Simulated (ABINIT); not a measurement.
# Electron bands of CdS

Hawleyite (CdS) in the cubic space group F4̄3m, with a = 5.833 Å. The bands below were calculated in ABINIT with the PBE functional (a plane-wave cutoff of 1279 eV). Dots are the computed points. Zero is the top of the valence band.

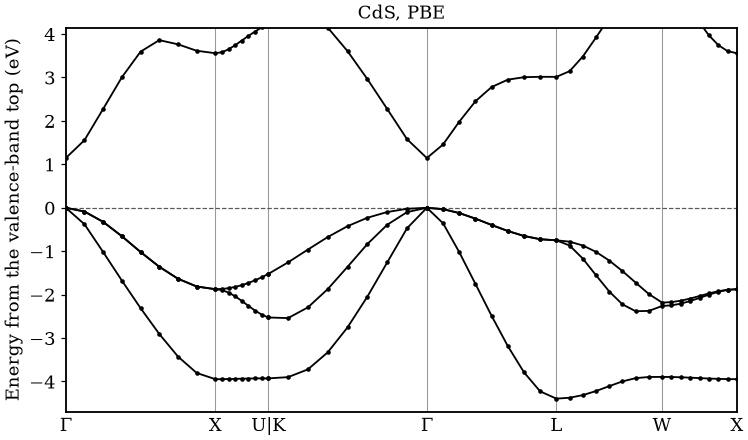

Both band edges lie at Γ on this path. The gap is 1.14 eV and direct on this path, to within 0.01 eV. The top valence bands (3 of them) reach down to −4.4 eV. Gaps from PBE tend to fall short of measured ones, often by a third or more. Spin–orbit coupling isn't included.

| point | highest filled (eV) | lowest empty (eV) | difference (eV) |
| --- | --- | --- | --- |
| Γ | 0.00 | 1.14 | 1.14 |
| X | −1.88 | 3.56 | 5.43 |
| U | −1.52 | 4.24 | 5.76 |
| K | −1.52 | 4.24 | 5.76 |
| L | −0.75 | 3.01 | 3.76 |
| W | −2.18 | 5.42 | 7.61 |

Some of these levels lie outside the frame of the plot.

Wall times in the study that this comes from, which may hold more runs than are used here (ABINIT, PBE, CdS, 2 atoms, cutoff 47 Ha), all on 4 MPI ranks of Intel Xeon at 2.80GHz (Skylake/Cascade Lake), shared host:

| run | k-mesh | wall time |
| --- | --- | --- |
| SCF | 6×6×6 | 65 s |
| bands | – | 6 min |

Each time is that of one step. Some steps read the files of earlier runs, which need not all be listed here.
